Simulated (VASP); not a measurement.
**BN: single-point calculation (part 1 of 3)**

- system: BN (54 atoms in the cell)
- method: Kohn-Sham DFT of a periodic cell, LDA, VASP PAW LDA potentials, recommended, no spin polarisation (VASP 6.6.1)

The structure derives from a Materials Project entry. It belongs to a series of runs on one base structure; here: grid = ENCUT=600 dk=0.35 cell=3x3x3 ISMEAR=0 SIGMA=0.05 LREAL=Auto EDIFF=1e-07.

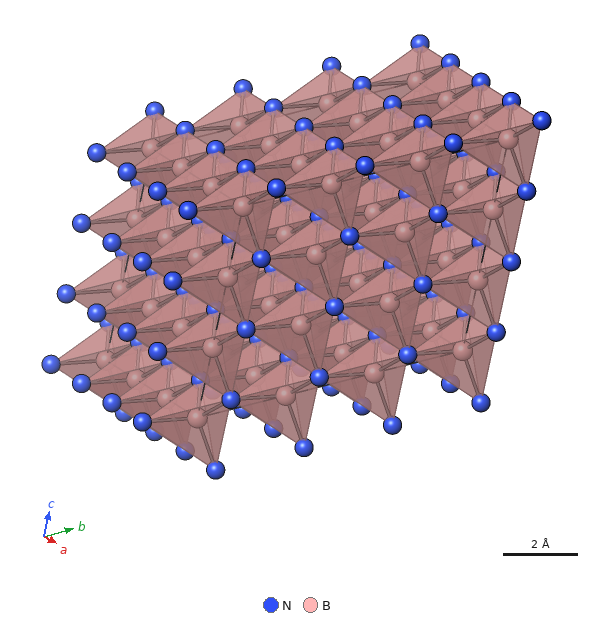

The structure (polyhedral view of the cell of the calculation, seen slightly off an axis; polyhedra are completed across the faces of the cell).

**INCAR**
```
PREC     = Accurate       # precision mode
ENCUT    = 600            # plane-wave cutoff, eV
EDIFF    = 1E-7           # SCF threshold, eV
ISMEAR   = 0              # smearing method
SIGMA    = 0.05           # smearing width, eV
LREAL    = Auto         
LASPH    = True           # aspherical terms in the spheres
NELM     = 120            # most SCF steps
ALGO     = Fast           # electronic algorithm
ISIF     = 2              # what is computed and relaxed
LWAVE    = False          # write WAVECAR
LCHARG   = False          # write CHGCAR
GGA      = CA             # functional
NBANDS   = 126            # bands
NCORE    = 1            
KPAR     = 2
```

**KPOINTS**
```
regular mesh
0
Gamma
  3 3 3
```

**POSCAR**
```
BN
1.0
    0.0000000000      5.4390030000      5.4390030000
    5.4390030000      0.0000000000      5.4390030000
    5.4390030000      5.4390030000      0.0000000000
N B
27 27
Direct
    0.0833333333      0.0833333333      0.0833333333
    0.0833333333      0.0833333333      0.4166666667
    0.0833333333      0.0833333333      0.7500000000
    0.0833333333      0.4166666667      0.0833333333
    0.0833333333      0.4166666667      0.4166666667
    0.0833333333      0.4166666667      0.7500000000
    0.0833333333      0.7500000000      0.0833333333
    0.0833333333      0.7500000000      0.4166666667
    0.0833333333      0.7500000000      0.7500000000
    0.4166666667      0.0833333333      0.0833333333
    0.4166666667      0.0833333333      0.4166666667
    0.4166666667      0.0833333333      0.7500000000
    0.4166666667      0.4166666667      0.0833333333
    0.4166666667      0.4166666667      0.4166666667
    0.4166666667      0.4166666667      0.7500000000
    0.4166666667      0.7500000000      0.0833333333
    0.4166666667      0.7500000000      0.4166666667
    0.4166666667      0.7500000000      0.7500000000
    0.7500000000      0.0833333333      0.0833333333
    0.7500000000      0.0833333333      0.4166666667
    0.7500000000      0.0833333333      0.7500000000
    0.7500000000      0.4166666667      0.0833333333
    0.7500000000      0.4166666667      0.4166666667
    0.7500000000      0.4166666667      0.7500000000
    0.7500000000      0.7500000000      0.0833333333
    0.7500000000      0.7500000000      0.4166666667
    0.7500000000      0.7500000000      0.7500000000
    0.0000000000      0.0000000000      0.0000000000
    0.0000000000      0.0000000000      0.3333333333
    0.0000000000      0.0000000000      0.6666666667
    0.0000000000      0.3333333333      0.0000000000
    0.0000000000      0.3333333333      0.3333333333
    0.0000000000      0.3333333333      0.6666666667
    0.0000000000      0.6666666667      0.0000000000
    0.0000000000      0.6666666667      0.3333333333
    0.0000000000      0.6666666667      0.6666666667
    0.3333333333      0.0000000000      0.0000000000
    0.3333333333      0.0000000000      0.3333333333
    0.3333333333      0.0000000000      0.6666666667
    0.3333333333      0.3333333333      0.0000000000
    0.3333333333      0.3333333333      0.3333333333
    0.3333333333      0.3333333333      0.6666666667
    0.3333333333      0.6666666667      0.0000000000
    0.3333333333      0.6666666667      0.3333333333
    0.3333333333      0.6666666667      0.6666666667
    0.6666666667      0.0000000000      0.0000000000
    0.6666666667      0.0000000000      0.3333333333
    0.6666666667      0.0000000000      0.6666666667
    0.6666666667      0.3333333333      0.0000000000
    0.6666666667      0.3333333333      0.3333333333
    0.6666666667      0.3333333333      0.6666666667
    0.6666666667      0.6666666667      0.0000000000
    0.6666666667      0.6666666667      0.3333333333
    0.6666666667      0.6666666667      0.6666666667
```

Run on 4 threads of Intel Xeon @ 2.90GHz (Ice Lake), 360 GiB of memory available, shared host.

Launched with:
```bash
cat potpaw_LDA.64/N/POTCAR potpaw_LDA.64/B/POTCAR > POTCAR
mpirun -np 4 vasp_std > vasp.out
```

**OSZICAR**
```
N       E                     dE             d eps       ncg     rms          rms(c)
DAV:   1     0.110034630477E+04    0.11003E+04   -0.12850E+05  1008   0.189E+03
DAV:   2    -0.482009056037E+03   -0.15824E+04   -0.15476E+04  1264   0.372E+02
DAV:   3    -0.552807070046E+03   -0.70798E+02   -0.70489E+02  1168   0.829E+01
DAV:   4    -0.553834946785E+03   -0.10279E+01   -0.10252E+01  1160   0.105E+01
DAV:   5    -0.553853757106E+03   -0.18810E-01   -0.18794E-01  1168   0.122E+00    0.335E+01
RMM:   6    -0.526364300853E+03    0.27489E+02   -0.80771E+01  1008   0.231E+01    0.153E+01
RMM:   7    -0.525003581690E+03    0.13607E+01   -0.24401E+01  1040   0.115E+01    0.975E+00
RMM:   8    -0.525779406360E+03   -0.77582E+00   -0.22602E+01  1028   0.123E+01    0.810E+00
RMM:   9    -0.523827210368E+03    0.19522E+01   -0.40167E+00  1067   0.637E+00    0.279E+00
RMM:  10    -0.523777604888E+03    0.49605E-01   -0.20927E+00  1098   0.353E+00    0.439E-01
RMM:  11    -0.523784259690E+03   -0.66548E-02   -0.13213E-01  1136   0.112E+00    0.191E-01
RMM:  12    -0.523788848134E+03   -0.45884E-02   -0.34326E-02  1176   0.388E-01    0.400E-01
RMM:  13    -0.523788354351E+03    0.49378E-03   -0.24019E-03  1156   0.135E-01    0.389E-01
RMM:  14    -0.523784833882E+03    0.35205E-02   -0.20778E-02  1265   0.347E-01    0.457E-02
RMM:  15    -0.523784882146E+03   -0.48264E-04   -0.12267E-03  1134   0.117E-01    0.454E-02
RMM:  16    -0.523784870209E+03    0.11937E-04   -0.70317E-05  1158   0.271E-02    0.432E-02
RMM:  17    -0.523784836260E+03    0.33948E-04   -0.34631E-05  1142   0.157E-02    0.268E-02
RMM:  18    -0.523784836360E+03   -0.99177E-07   -0.28384E-06  1162   0.524E-03    0.256E-02
RMM:  19    -0.523784822259E+03    0.14101E-04   -0.46610E-05  1320   0.157E-02    0.974E-03
RMM:  20    -0.523784820863E+03    0.13962E-05   -0.12295E-05  1152   0.890E-03    0.108E-02
RMM:  21    -0.523784822042E+03   -0.11796E-05   -0.82186E-06  1145   0.651E-03    0.172E-02
RMM:  22    -0.523784822375E+03   -0.33264E-06   -0.96954E-07  1063   0.279E-03    0.200E-02
RMM:  23    -0.523784820942E+03    0.14328E-05   -0.46368E-06  1269   0.530E-03    0.936E-03
RMM:  24    -0.523784820942E+03    0.48203E-09   -0.32108E-07   751   0.168E-03
   1 F= -.52378482E+03 E0= -.52378482E+03  d E =-.364037E-11
```

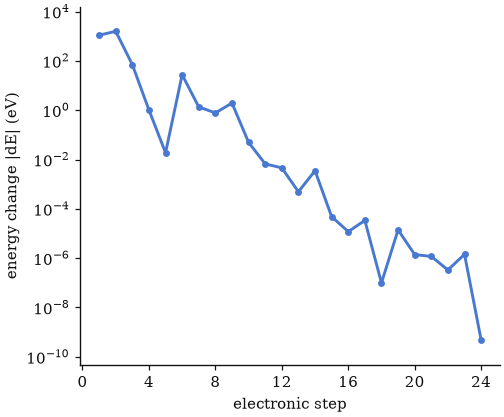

Convergence of the self-consistent field: energy change |dE| against the electronic step. It takes 24 electronic steps. The density is held fixed in the first few steps, and dE rises again when its update begins.

**Parts of OUTCAR**
```
PREC = Accurate
   ENCUT = 600
   EDIFF = 1E-7
   ISMEAR = 0
   LREAL = Auto
   LASPH = True
   NELM = 120
   ISIF = 2
   GGA = CA

 ion  position               nearest neighbor table
   1  0.083  0.083  0.083-  28 1.57  29 1.57  31 1.57  37 1.57
   2  0.083  0.083  0.417-  29 1.57  30 1.57  32 1.57  38 1.57
   3  0.083  0.083  0.750-  30 1.57  28 1.57  33 1.57  39 1.57
   4  0.083  0.417  0.083-  31 1.57  32 1.57  34 1.57  40 1.57
   5  0.083  0.417  0.417-  33 1.57  35 1.57  41 1.57  32 1.57
   6  0.083  0.417  0.750-  31 1.57  33 1.57  36 1.57  42 1.57
   7  0.083  0.750  0.083-  34 1.57  28 1.57  35 1.57  43 1.57
   8  0.083  0.750  0.417-  29 1.57  35 1.57  36 1.57  44 1.57
   9  0.083  0.750  0.750-  36 1.57  34 1.57  30 1.57  45 1.57
  10  0.417  0.083  0.083-  37 1.57  38 1.57  40 1.57  46 1.57
  11  0.417  0.083  0.417-  39 1.57  41 1.57  47 1.57  38 1.57
  12  0.417  0.083  0.750-  37 1.57  39 1.57  42 1.57  48 1.57
  13  0.417  0.417  0.083-  41 1.57  43 1.57  49 1.57  40 1.57
  14  0.417  0.417  0.417-  42 1.57  44 1.57  50 1.57  41 1.57
  15  0.417  0.417  0.750-  40 1.57  45 1.57  51 1.57  42 1.57
  16  0.417  0.750  0.083-  37 1.57  43 1.57  44 1.57  52 1.57
  17  0.417  0.750  0.417-  38 1.57  45 1.57  53 1.57  44 1.57
  18  0.417  0.750  0.750-  39 1.57  43 1.57  45 1.57  54 1.57
  19  0.750  0.083  0.083-  46 1.57  28 1.57  47 1.57  49 1.57
  20  0.750  0.083  0.417-  29 1.57  47 1.57  48 1.57  50 1.57
  21  0.750  0.083  0.750-  48 1.57  46 1.57  30 1.57  51 1.57
  22  0.750  0.417  0.083-  31 1.57  49 1.57  50 1.57  52 1.57
  23  0.750  0.417  0.417-  32 1.57  51 1.57  53 1.57  50 1.57
  24  0.750  0.417  0.750-  33 1.57  49 1.57  51 1.57  54 1.57
  25  0.750  0.750  0.083-  52 1.57  46 1.57  34 1.57  53 1.57
  26  0.750  0.750  0.417-  35 1.57  47 1.57  53 1.57  54 1.57
  27  0.750  0.750  0.750-  54 1.57  48 1.57  52 1.57  36 1.57
  28  0.000  0.000  0.000-   1 1.57   3 1.57   7 1.57  19 1.57
  29  0.000  0.000  0.333-   1 1.57   2 1.57   8 1.57  20 1.57
  30  0.000  0.000  0.667-   3 1.57   2 1.57   9 1.57  21 1.57
  31  0.000  0.333  0.000-   1 1.57   4 1.57   6 1.57  22 1.57
  32  0.000  0.333  0.333-   2 1.57   4 1.57  23 1.57   5 1.57
  33  0.000  0.333  0.667-   3 1.57   5 1.57   6 1.57  24 1.57
  34  0.000  0.667  0.000-   7 1.57   4 1.57   9 1.57  25 1.57
  35  0.000  0.667  0.333-   5 1.57   7 1.57   8 1.57  26 1.57
  36  0.000  0.667  0.667-   9 1.57   8 1.57   6 1.57  27 1.57
  37  0.333  0.000  0.000-   1 1.57  10 1.57  12 1.57  16 1.57
  38  0.333  0.000  0.333-   2 1.57  10 1.57  17 1.57  11 1.57
  39  0.333  0.000  0.667-   3 1.57  11 1.57  12 1.57  18 1.57
  40  0.333  0.333  0.000-   4 1.57  10 1.57  15 1.57  13 1.57
  41  0.333  0.333  0.333-   5 1.57  11 1.57  13 1.57  14 1.57
  42  0.333  0.333  0.667-   6 1.57  12 1.57  14 1.57  15 1.57
  43  0.333  0.667  0.000-   7 1.57  13 1.57  16 1.57  18 1.57
  44  0.333  0.667  0.333-   8 1.57  14 1.57  16 1.57  17 1.57
  45  0.333  0.667  0.667-   9 1.57  15 1.57  17 1.57  18 1.57
  46  0.667  0.000  0.000-  19 1.57  10 1.57  21 1.57  25 1.57
  47  0.667  0.000  0.333-  11 1.57  19 1.57  20 1.57  26 1.57
  48  0.667  0.000  0.667-  21 1.57  20 1.57  12 1.57  27 1.57
  49  0.667  0.333  0.000-  13 1.57  19 1.57  22 1.57  24 1.57
  50  0.667  0.333  0.333-  14 1.57  20 1.57  22 1.57  23 1.57
  51  0.667  0.333  0.667-  15 1.57  21 1.57  23 1.57  24 1.57
  52  0.667  0.667  0.000-  25 1.57  22 1.57  16 1.57  27 1.57
  53  0.667  0.667  0.333-  17 1.57  23 1.57  25 1.57  26 1.57
  54  0.667  0.667  0.667-  27 1.57  24 1.57  26 1.57  18 1.57

  LATTYP: Found a face centered cubic cell.
 ALAT       =    10.8780060000

  Lattice vectors:

 A1 = (   0.0000000000,   5.4390030000,   5.4390030000)
 A2 = (   5.4390030000,   0.0000000000,   5.4390030000)
 A3 = (   5.4390030000,   5.4390030000,   0.0000000000)

Analysis of symmetry for initial positions (statically):
=====================================================================
 Subroutine PRICEL returns following result:

  LATTYP: Found a face centered cubic cell.
 ALAT       =     3.6260020007

  Lattice vectors:

 A1 = (   0.0000000000,   1.8130010004,   1.8130010004)
 A2 = (   1.8130010004,   0.0000000000,   1.8130010004)
 A3 = (   1.8130010004,   1.8130010004,   0.0000000000)

  27 primitive cells build up your supercell.

 Routine SETGRP: Setting up the symmetry group for a
 face centered cubic supercell.

 Subroutine GETGRP returns: Found 24 space group operations
 (whereof 24 operations were pure point group operations)
 out of a pool of 48 trial point group operations.

The static configuration has the point symmetry T_d .

Analysis of symmetry for dynamics (positions and initial velocities):
=====================================================================
 Subroutine PRICEL returns following result:

  LATTYP: Found a face centered cubic cell.
 ALAT       =     3.6260020007

  Lattice vectors:

 A1 = (   0.0000000000,   1.8130010004,   1.8130010004)
 A2 = (   1.8130010004,   0.0000000000,   1.8130010004)
 A3 = (   1.8130010004,   1.8130010004,   0.0000000000)

  27 primitive cells build up your supercell.

 Routine SETGRP: Setting up the symmetry group for a
 face centered cubic supercell.

 Subroutine GETGRP returns: Found 24 space group operations
 (whereof 24 operations were pure point group operations)
 out of a pool of 48 trial point group operations.

The dynamic configuration has the point symmetry T_d .

 Subroutine INISYM returns: Found 24 space group operations
 (whereof 24 operations are pure point group operations),
 and found    27 'primitive' translations

----------------------------------------------------------------------------------------

                                     Primitive cell

  volume of cell :      11.9186

  direct lattice vectors                    reciprocal lattice vectors
     0.000000000  1.813001000  1.813001000    -0.275785838  0.275785838  0.275785838
     1.813001000  0.000000000  1.813001000     0.275785838 -0.275785838  0.275785838
     1.813001000  1.813001000  0.000000000     0.275785838  0.275785838 -0.275785838

  length of vectors
     2.563970603  2.563970603  2.563970603     0.477675083  0.477675083  0.477675083

  position of ions in fractional coordinates (direct lattice)
     0.250000000  0.250000000  0.250000000
     0.000000000  0.000000000  0.000000000

  ion indices of the primitive-cell ions
   primitive index   ion index
                 1           1
                 2          28

----------------------------------------------------------------------------------------

 KPOINTS: regular mesh

Automatic generation of k-mesh.
 Grid dimensions read from file:
 generate k-points for:    3    3    3

 Generating k-lattice:

  Cartesian coordinates                     Fractional coordinates (reciprocal lattice)
    -0.030642871  0.030642871  0.030642871     0.333333333  0.000000000  0.000000000
     0.030642871 -0.030642871  0.030642871     0.000000000  0.333333333  0.000000000
     0.030642871  0.030642871 -0.030642871     0.000000000  0.000000000  0.333333333

  Length of vectors
     0.053075009  0.053075009  0.053075009

  Shift w.r.t. Gamma in fractional coordinates (k-lattice)
     0.000000000  0.000000000  0.000000000

 Subroutine IBZKPT returns following result:
 ===========================================

 Found      4 irreducible k-points:

 Following reciprocal coordinates:
            Coordinates               Weight
  0.000000  0.000000  0.000000      1.000000
  0.333333  0.000000  0.000000      8.000000
  0.333333  0.333333  0.000000      6.000000
 -0.333333  0.333333  0.000000     12.000000
```
